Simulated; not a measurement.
**Run report: C$_{3}$H$_{4}$F$_{4}$O, molecular dynamics (part 1 of 2)**

The run: molecular dynamics of C$_{3}$H$_{4}$F$_{4}$O. Method and program: RKS PBE-d3bj/6-31G*.

The geometry comes from this level: PBE0-D4/def2-TZVP. Figures and captions count atoms from 1; the log counts them from 0 in places.

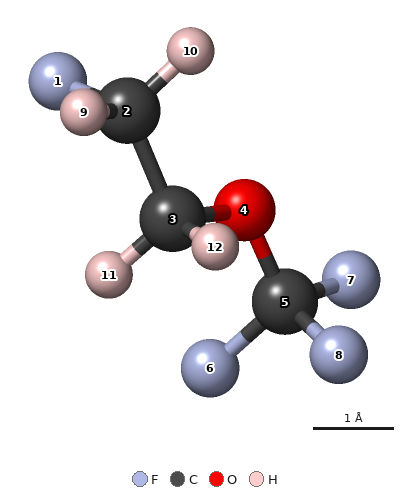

The input geometry (ball-and-stick view, seen at a tilt; atoms are numbered from 1 in the order of the input).

### Results in brief

| quantity | value |
| --- | --- |
| outcome | finished |
| mean temperature over the second half | 399 K |
| trajectory | 20 steps, 20 fs |
| ensemble | nvt_nose_hoover |
| temperature in the input | 700 K |
| time step | 1 fs |
| potential energy (last step) | −16073.5555 eV |
| mean-field energy (last step) | −16073.3508 eV |
| dispersion energy (last step) | −0.2046 eV |
| SCF solution under orbital rotations (last step) | stable |
| largest force (length of the vector) (last step) | 3.910 eV/Å |
| dipole moment (last step) | 2.44 D |
| hardware | 4 threads of Arm Neoverse V2, 23 GiB of memory available, shared host |
| wall time | 35 s (CPU time 2.2 min) |
| peak memory | 0.17 GiB |

### Notes

So short a trajectory is not equilibrated. The temperature stays far from the 700 K of the thermostat over the second half: the run isn't equilibrated.

### Input file
```yaml
crystal:
  periodic: [false, false, false]
  atoms:
    - {symbol: F, position_ang: [1.219947, 0.832395, 1.989002]}
    - {symbol: C, position_ang: [1.381519, -0.231096, 1.130974]}
    - {symbol: C, position_ang: [0.124901, -0.482275, 0.355048]}
    - {symbol: O, position_ang: [-0.034670, 0.580574, -0.584298]}
    - {symbol: C, position_ang: [-1.174791, 0.578230, -1.280651]}
    - {symbol: F, position_ang: [-2.257666, 0.693344, -0.499794]}
    - {symbol: F, position_ang: [-1.153915, 1.599734, -2.117801]}
    - {symbol: F, position_ang: [-1.338496, -0.548285, -1.992797]}
    - {symbol: H, position_ang: [1.622239, -1.119296, 1.723109]}
    - {symbol: H, position_ang: [2.212773, -0.005128, 0.457394]}
    - {symbol: H, position_ang: [-0.734543, -0.517713, 1.029652]}
    - {symbol: H, position_ang: [0.209601, -1.435681, -0.175837]}
basis:
  gaussian: {orbitals: "6-31G*"}
hamiltonian: {xc: {name: PBE}, dispersion: d3bj}
md: {timestep: 1 fs, n_steps: 20, ensemble: nvt_nose_hoover, temperature: 700, initial_velocities: maxwell_boltzmann, seed: 508}
```

Command:
```bash
dft run in.yaml --threads 4 --pin off --events-out ev --progress --plain --max-ram 11315MiB
```

### Log
```
Functional definition: PBE
  name "PBE"
  cite "Perdew, Burke & Ernzerhof, Phys. Rev. Lett. 77, 3865 (1996) doi:10.1103/PhysRevLett.77.3865"
  parent pbe
  parameter kappa = 0.804
  parameter beta = 0.06672455060314922
  exchange = pbe_x(kappa = kappa, mu = beta*pi^2/3)
  correlation = pbe_c(beta = beta)
1316 factors; their error is unknown
mean field evaluation 1: about -16068.0958 eV, gradient 5.8e1 eV
mean field evaluation 2: about -16059.7966 eV, gradient 9.2e1 eV
mean field evaluation 4: about -16073.9968 eV, gradient 4.0e0 eV
mean field evaluation 8: about -16074.0153 eV, gradient 1.3e-1 eV
mean field evaluation 16: about -16073.9149 eV, gradient 5.9e-4 eV
mean field -16073.91488499 eV, -590.7054767326 hartree, gradient 1.8e-5 eV, S^2 0.000000; 0 other end points of the search recorded, 0 dependent functions left out
the calculation of the forces begins
reference -16073.91490254 eV, -590.7054773774 hartree; 33, 33 occupied and 95, 95 virtual orbitals, 1316 factors
md step     0: t =     0.00 fs  T =   700.0 K  F+E_penalty+E_count = -16074.12031142 eV  E_kin = 0.904820 eV  conserved = -16073.21549142 eV  (29 SCF iters)
these checks for a lower state are left out or cut short: starts, cluster_reference, orbital_swaps, neighbouring_geometries, increment
1316 factors; their error is unknown
mean field -16073.79083681 eV, -590.7009180462 hartree, gradient 2.6e-5 eV, S^2 0.000000; 0 other end points of the search recorded, 0 dependent functions left out
[... from here on the field's lines of each further geometry are left out, up to the last ...]
md step     1: t =     1.00 fs  T =   610.0 K  F+E_penalty+E_count = -16073.99655551 eV  E_kin = 0.788482 eV  conserved = -16073.20807576 eV  (30 SCF iters, 3 dispersion substeps)
md step     2: t =     2.00 fs  T =   444.3 K  F+E_penalty+E_count = -16073.76770278 eV  E_kin = 0.574273 eV  conserved = -16073.19345222 eV  (30 SCF iters, 3 dispersion substeps)
md step     3: t =     3.00 fs  T =   344.5 K  F+E_penalty+E_count = -16073.63918208 eV  E_kin = 0.445361 eV  conserved = -16073.19389494 eV  (29 SCF iters, 3 dispersion substeps)
md step     4: t =     4.00 fs  T =   321.6 K  F+E_penalty+E_count = -16073.61637430 eV  E_kin = 0.415753 eV  conserved = -16073.20078094 eV  (30 SCF iters, 3 dispersion substeps)
md step     5: t =     5.00 fs  T =   307.2 K  F+E_penalty+E_count = -16073.59826868 eV  E_kin = 0.397113 eV  conserved = -16073.20144068 eV  (29 SCF iters, 3 dispersion substeps)
md step     6: t =     6.00 fs  T =   276.1 K  F+E_penalty+E_count = -16073.55746679 eV  E_kin = 0.356828 eV  conserved = -16073.20108262 eV  (30 SCF iters, 3 dispersion substeps)
md step     7: t =     7.00 fs  T =   228.7 K  F+E_penalty+E_count = -16073.49626603 eV  E_kin = 0.295629 eV  conserved = -16073.20125761 eV  (29 SCF iters, 3 dispersion substeps)
md step     8: t =     8.00 fs  T =   181.0 K  F+E_penalty+E_count = -16073.42862987 eV  E_kin = 0.233969 eV  conserved = -16073.19545975 eV  (30 SCF iters, 3 dispersion substeps)
md step     9: t =     9.00 fs  T =   204.1 K  F+E_penalty+E_count = -16073.45188112 eV  E_kin = 0.263782 eV  conserved = -16073.18910455 eV  (31 SCF iters, 3 dispersion substeps)
md step    10: t =    10.00 fs  T =   343.9 K  F+E_penalty+E_count = -16073.64388175 eV  E_kin = 0.444493 eV  conserved = -16073.20073819 eV  (30 SCF iters, 3 dispersion substeps)
md step    11: t =    11.00 fs  T =   485.9 K  F+E_penalty+E_count = -16073.84072370 eV  E_kin = 0.628071 eV  conserved = -16073.21457572 eV  (30 SCF iters, 3 dispersion substeps)
md step    12: t =    12.00 fs  T =   494.5 K  F+E_penalty+E_count = -16073.84622312 eV  E_kin = 0.639214 eV  conserved = -16073.20965054 eV  (31 SCF iters, 3 dispersion substeps)
md step    13: t =    13.00 fs  T =   413.1 K  F+E_penalty+E_count = -16073.72595630 eV  E_kin = 0.533909 eV  conserved = -16073.19538940 eV  (31 SCF iters, 3 dispersion substeps)
md step    14: t =    14.00 fs  T =   374.8 K  F+E_penalty+E_count = -16073.67543090 eV  E_kin = 0.484510 eV  conserved = -16073.19491395 eV  (31 SCF iters, 3 dispersion substeps)
md step    15: t =    15.00 fs  T =   398.5 K  F+E_penalty+E_count = -16073.71174459 eV  E_kin = 0.515108 eV  conserved = -16073.20131594 eV  (31 SCF iters, 3 dispersion substeps)
md step    16: t =    16.00 fs  T =   422.8 K  F+E_penalty+E_count = -16073.74269287 eV  E_kin = 0.546490 eV  conserved = -16073.20165653 eV  (31 SCF iters, 3 dispersion substeps)
md step    17: t =    17.00 fs  T =   425.7 K  F+E_penalty+E_count = -16073.74524168 eV  E_kin = 0.550218 eV  conserved = -16073.20132381 eV  (30 SCF iters, 3 dispersion substeps)
md step    18: t =    18.00 fs  T =   402.9 K  F+E_penalty+E_count = -16073.71712298 eV  E_kin = 0.520735 eV  conserved = -16073.20355719 eV  (31 SCF iters, 3 dispersion substeps)
md step    19: t =    19.00 fs  T =   342.9 K  F+E_penalty+E_count = -16073.63683628 eV  E_kin = 0.443271 eV  conserved = -16073.20155894 eV  (31 SCF iters, 3 dispersion substeps)
the calculation of the forces begins
reference -16073.35082298 eV, -590.6847478359 hartree; 33, 33 occupied and 95, 95 virtual orbitals, 1316 factors
1316 factors; their error is unknown
mean field evaluation 192: about -16073.4515 eV, gradient 1.7e-1 eV
mean field -16073.35080554 eV, -590.6847471950 hartree, gradient 2.3e-5 eV, S^2 0.000000; 1 other end points of the search recorded, 0 dependent functions left out
the calculation of the forces begins
reference -16073.35082298 eV, -590.6847478359 hartree; 33, 33 occupied and 95, 95 virtual orbitals, 1316 factors
md step    20: t =    20.00 fs  T =   288.6 K  F+E_penalty+E_count = -16073.55544021 eV  E_kin = 0.373085 eV  conserved = -16073.19108956 eV  (31 SCF iters, 3 dispersion substeps)
```

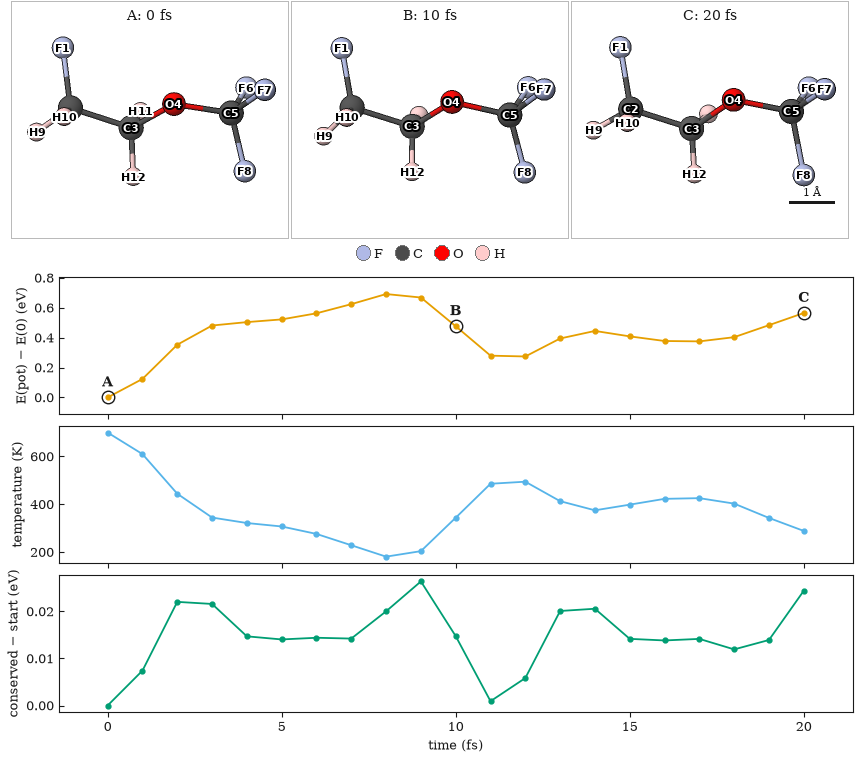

Frames of the molecular dynamics (ball-and-stick, seen at a tilt) above the curves, on which the letters mark them. The trajectory kept here has 21 frames over 20 fs. The temperature starts at 700 K, ranges from 181 to 700 K and averages 399 K over the second half. The potential energy ends 0.565 eV above its first value. The conserved quantity stays within 0.026 eV. After an unweighted best fit of the last frame on the first, the root-mean-square displacement is 0.10 Å, and H11 has moved furthest (0.18 Å).

```
Total energy: -16073.55545765 eV, -590.6922680213 hartree
Atom 0 at     1.273745     0.831645     2.015123 Å, force    -0.071628    -0.429449    -0.875029 eV/Å
Atom 1 at     1.368858    -0.262985     1.122114 Å, force     1.632858     1.967456    -1.181055 eV/Å
Atom 2 at     0.113155    -0.499728     0.343566 Å, force    -1.248385     3.174474     1.911671 eV/Å
Atom 3 at    -0.034624     0.664244    -0.540622 Å, force    -0.266787    -1.164205    -0.402776 eV/Å
Atom 4 at    -1.192645     0.605709    -1.257403 Å, force     1.000031    -1.163273    -1.396116 eV/Å
Atom 5 at    -2.300429     0.704998    -0.533029 Å, force    -0.714609    -0.100287     0.619889 eV/Å
Atom 6 at    -1.147575     1.617731    -2.118541 Å, force    -0.163563     0.138166    -0.455810 eV/Å
Atom 7 at    -1.325581    -0.634363    -2.009956 Å, force     0.308165     1.771382     1.141229 eV/Å
Atom 8 at     1.737688    -1.061485     1.719255 Å, force    -0.007513    -1.490040     0.560939 eV/Å
Atom 9 at     2.225339    -0.078386     0.299266 Å, force    -1.506116     0.014468     1.538834 eV/Å
Atom 10 at    -0.856844    -0.521362     0.883875 Å, force     0.542339    -0.015577     0.746575 eV/Å
Atom 11 at     0.135812    -1.406446    -0.124490 Å, force     0.495208    -2.703114    -2.208350 eV/Å
Dipole moment:     0.161211    -0.456889     0.155464 e Å
```

### Trajectory as extended XYZ (Å, eV, eV/Å), 21 frames, from step=0 to step=20
```
12
Properties=species:S:1:pos:R:3:forces:R:3 step=0 time_fs=0.0 energy=-16074.12031 temperature=700.0
F     1.2199    0.8324    1.9890   -0.1167   0.5293   0.3763
C     1.3815   -0.2311    1.1310    0.0581   0.0155   0.1048
C     0.1249   -0.4823    0.3550    0.0303  -0.1220  -0.0326
O    -0.0347    0.5806   -0.5843    0.8807   0.4432   0.2232
C    -1.1748    0.5782   -1.2807   -0.0675  -0.0849   0.0048
F    -2.2577    0.6933   -0.4998   -0.9119   0.1022   0.7318
F    -1.1539    1.5997   -2.1178    0.1098   0.9279  -0.7032
F    -1.3385   -0.5483   -1.9928   -0.0862  -0.9869  -0.5775
H     1.6222   -1.1193    1.7231    0.1130  -0.4099   0.1374
H     2.2128   -0.0051    0.4574    0.3017  -0.0248  -0.3093
H    -0.7345   -0.5177    1.0297   -0.2899  -0.0383   0.2303
H     0.2096   -1.4357   -0.1758   -0.0215  -0.3512  -0.1862
12
Properties=species:S:1:pos:R:3:forces:R:3 step=1 time_fs=1.0 energy=-16073.99656 temperature=610.0
F     1.2232    0.8292    1.9867   -0.1534   0.7098   0.6329
C     1.3809   -0.2242    1.1267   -1.3401  -1.1636   1.3966
C     0.1171   -0.4742    0.3592    0.8020  -1.3303  -0.9698
O    -0.0312    0.5822   -0.5793    0.5980   0.5339   0.1400
C    -1.1671    0.5689   -1.2853   -0.4267   0.4103   0.3692
F    -2.2590    0.6959   -0.5044   -0.7297  -0.0143   0.6984
F    -1.1562    1.5971   -2.1126    0.2298   0.9546  -0.8526
F    -1.3396   -0.5475   -1.9913   -0.0076  -1.2439  -0.7210
H     1.5886   -1.1519    1.7142    0.1593   0.2341  -0.1697
H     2.1700    0.0034    0.4814    1.7676   0.2531  -1.4377
H    -0.7210   -0.5280    1.0494   -0.5458  -0.0952   0.1673
H     0.2515   -1.4485   -0.2293   -0.3532   0.7516   0.7464
12
Properties=species:S:1:pos:R:3:forces:R:3 step=2 time_fs=2.0 energy=-16073.76770 temperature=444.3
F     1.2264    0.8264    1.9847   -0.1855   0.8520   0.8616
C     1.3792   -0.2183    1.1235   -2.2842  -2.0944   2.2162
C     0.1099   -0.4672    0.3625    1.3709  -2.0229  -1.5005
O    -0.0274    0.5842   -0.5742    0.2928   0.6038   0.0361
C    -1.1597    0.5599   -1.2897   -0.7524   0.9110   0.7053
F    -2.2606    0.6985   -0.5087   -0.5481  -0.1308   0.6631
F    -1.1583    1.5950   -2.1077    0.3443   0.9544  -0.9765
F    -1.3406   -0.5473   -1.9901    0.0678  -1.4797  -0.8489
H     1.5564   -1.1822    1.7036    0.2615   0.7732  -0.3798
H     2.1441    0.0144    0.4917    2.7101   0.4151  -2.1653
H    -0.7127   -0.5391    1.0708   -0.6219  -0.1197  -0.0071
H     0.2900   -1.4541   -0.2755   -0.6552   1.3381   1.3959
12
Properties=species:S:1:pos:R:3:forces:R:3 step=3 time_fs=3.0 energy=-16073.63918 temperature=344.5
F     1.2296    0.8240    1.9832   -0.2103   0.9433   1.0481
C     1.3757   -0.2140    1.1221   -1.9459  -2.3920   1.8657
C     0.1037   -0.4618    0.3646    1.6659  -2.3214  -1.6271
O    -0.0234    0.5866   -0.5690   -0.0229   0.6647  -0.0949
C    -1.1530    0.5516   -1.2935   -1.0263   1.3865   0.9986
F    -2.2625    0.7010   -0.5127   -0.3791  -0.2427   0.6302
F    -1.1602    1.5933   -2.1034    0.4492   0.9314  -1.0758
F    -1.3416   -0.5479   -1.9894    0.1389  -1.6773  -0.9498
H     1.5267   -1.2052    1.6894    0.4037   1.0962  -0.4335
H     2.1442    0.0293    0.4812    2.3264   0.2085  -1.8266
H    -0.7103   -0.5514    1.0922   -0.5191  -0.1013  -0.2899
H     0.3222   -1.4469   -0.3084   -0.8806   1.5041   1.7549
12
Properties=species:S:1:pos:R:3:forces:R:3 step=4 time_fs=4.0 energy=-16073.61637 temperature=321.6
F     1.2326    0.8221    1.9822   -0.2205   0.9764   1.1752
C     1.3706   -0.2117    1.1222   -0.7003  -2.1174   0.6757
C     0.0990   -0.4582    0.3654    1.7400  -2.3412  -1.4609
O    -0.0194    0.5893   -0.5640   -0.3370   0.7258  -0.2532
C    -1.1470    0.5444   -1.2965   -1.2391   1.8032   1.2343
F    -2.2647    0.7033   -0.5163   -0.2307  -0.3465   0.6026
F    -1.1620    1.5921   -2.0996    0.5406   0.8912  -1.1523
F    -1.3426   -0.5493   -1.9891    0.2064  -1.8163  -1.0113
H     1.5009   -1.2176    1.6711    0.5615   1.1726  -0.3317
H     2.1666    0.0462    0.4532    1.0093  -0.2613  -0.7253
H    -0.7129   -0.5647    1.1107   -0.3123  -0.0462  -0.6129
H     0.3460   -1.4254   -0.3245   -1.0179   1.3596   1.8597
12
Properties=species:S:1:pos:R:3:forces:R:3 step=5 time_fs=5.0 energy=-16073.59827 temperature=307.2
F     1.2355    0.8206    1.9817   -0.2117   0.9524   1.2315
C     1.3649   -0.2110    1.1228    0.5045  -1.5715  -0.5348
C     0.0956   -0.4566    0.3651    1.6679  -2.0859  -1.0836
O    -0.0157    0.5925   -0.5590   -0.6351   0.7865  -0.4308
C    -1.1421    0.5387   -1.2985   -1.3913   2.1287   1.3969
F    -2.2669    0.7055   -0.5196   -0.1065  -0.4390   0.5819
F    -1.1634    1.5914   -2.0964    0.6159   0.8398  -1.2080
F    -1.3435   -0.5517   -1.9894    0.2719  -1.8768  -1.0214
H     1.4805   -1.2188    1.6496    0.7185   1.0016  -0.0986
H     2.1986    0.0606    0.4183   -0.2886  -0.6875   0.3540
H    -0.7185   -0.5784    1.1234   -0.0940   0.0287  -0.8866
H     0.3601   -1.3908   -0.3229   -1.0516   0.9229   1.6996
```
